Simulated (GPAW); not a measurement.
Two runs on CuCl (Nantokite).

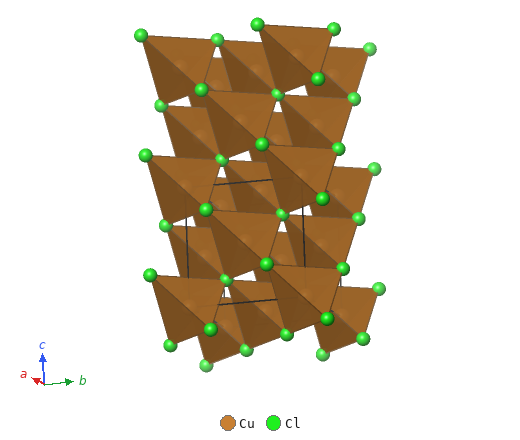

The structure (copper orange, chlorine green). 1×1×2 conventional cells are drawn. Some periodic images of atoms are drawn too.

The database entry behind the starting cell differs from later determinations by our own check (0.1 to 0.3 % short, probably kX units), so it need not match the best structure at ambient conditions.

It takes space group F-43m (No. 216, cubic). The conventional cell has a = 5.406 Å, b = 5.406 Å, c = 5.406 Å, α = 90.00°, β = 90.00°, γ = 90.00°. Nearest to Cu lie 4 Cl at 2.34 Å. Nearest to Cl lie 4 Cu at 2.34 Å. Farther neighbours and most contacts between anions are not listed.

```
Cu Cl
1.0
     0.00000    2.70285    2.70285
     2.70285    0.00000    2.70285
     2.70285    2.70285    0.00000
Cu Cl
1 1
Cartesian
  0.0000 0.0000 0.0000
  1.3514 1.3514 1.3514
```

The cell and positions come from the Crystallography Open Database and are kept as given unless a step says otherwise.

The first (GPAW, one-shot HSE06 on PBE, PAW, 6×6×6 mesh, static) moved the gap on the mesh from 0.54 eV to 2.74 eV.

Q: What gap does the second give (GPAW, one-shot Hartree-Fock on PBE, PAW, 6×6×6 mesh, static)?

12.59 eV, that is +9.86 eV from the first. Without screening, exchange opens the gap far too much.

The 6×6×6 mesh is coarse for this cell, which bears on the long-range parts of exchange and screening.

Measured cost of this study's runs, whether or not they are used above (GPAW, CuCl, 2 atoms, cutoff 600 eV), all on 8 MPI ranks of Intel Xeon 6975P-C (Granite Rapids), shared host:

| run | level | k-mesh | wall time |
| --- | --- | --- | --- |
| SCF | PBE | 8×8×8 | 4.3 s |
| hybrid levels | HSE06 on PBE | 6×6×6 | 4.4 s |
| hybrid levels | Hartree-Fock on PBE | 6×6×6 | 4.3 s |

Each time is that of one step. Some steps read the files of earlier runs, which need not all be listed here.

[Paths, hosts, dates, memory and timing lines, banners, echoed tables and standing remarks are left out of the program output.]

[Logs are printed without paths, hosts, clocks, repeated set-up lines and the standing remarks that a program may print on its own settings, such as how far it seeks lower states.]

[Runs of the session that timed out or met a known fault of the program may be left out.]

[Hosts, paths, dates, database ids (printed as entryN), source tags and the programs' standing remarks are cut or masked in the printed files.]
